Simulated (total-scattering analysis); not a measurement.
# Heat capacity and thermal expansion of the fcc solid solution Cu₀.₅₈Ni₀.₄₂

500 atoms of the fcc solid solution Cu₀.₅₈Ni₀.₄₂ were heated step by step at zero pressure. The method: classical molecular dynamics, EAM universal-3 functions (Foiles, Baskes and Daw, Phys. Rev. B 33, 7983 (1986)). Each point is an average over 5.2 ps; the energy holds the mean potential energy and 3/2 kT of motion.

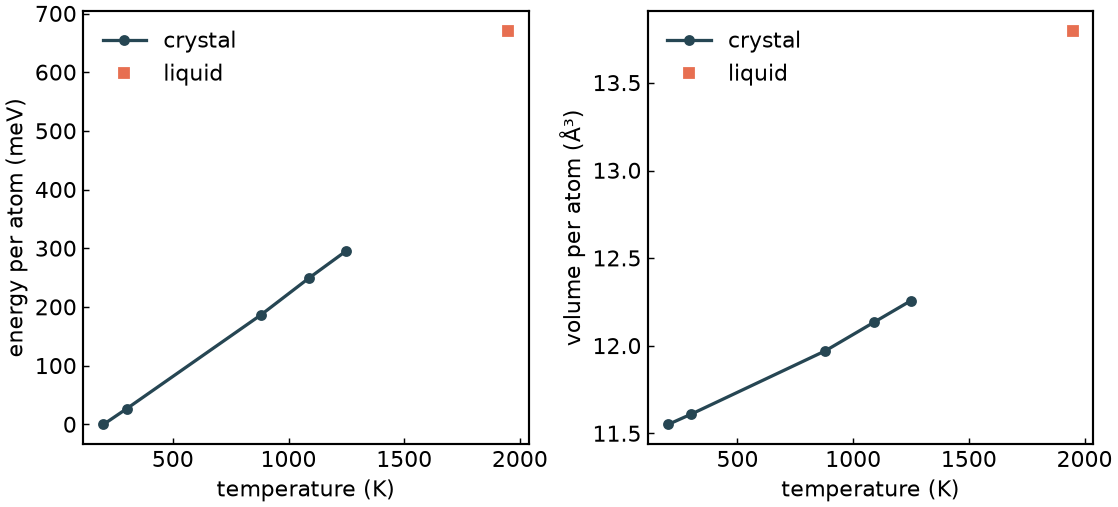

In the crystal the energy rises in a nearly straight line. Up to 880 K its slope is 3.19 k per atom (k is Boltzmann's constant). Classical mechanics gives 3 k for atoms on harmonic springs, half in motion and half in the springs: the rule of Dulong and Petit. The small difference comes from forces that aren't quite harmonic. Quantum effects, which this run leaves out, would lower it at low temperature. The volume per atom grows with it. A straight line up to 880 K means a linear expansion coefficient of 18 × 10⁻⁶ per K (a third of the relative slope of the volume). That is this potential's value, not a measured one. The crystal still holds at 1250 K, and the run at 1950 K is liquid. A periodic crystal has no surface where melting could begin and overheats, so these runs only say that the potential's melting point lies below 1950 K. Against the crystal's line, carried on to 1950 K, the liquid lies about 174 meV per atom higher and takes 8 % more room.

Values given without a source come from calculations.

Measured cost: 18 s on 1 thread of Arm Neoverse V1, shared host (LAMMPS, dynamics of 29366 steps in all, Cu72Ni53, 500 atoms).
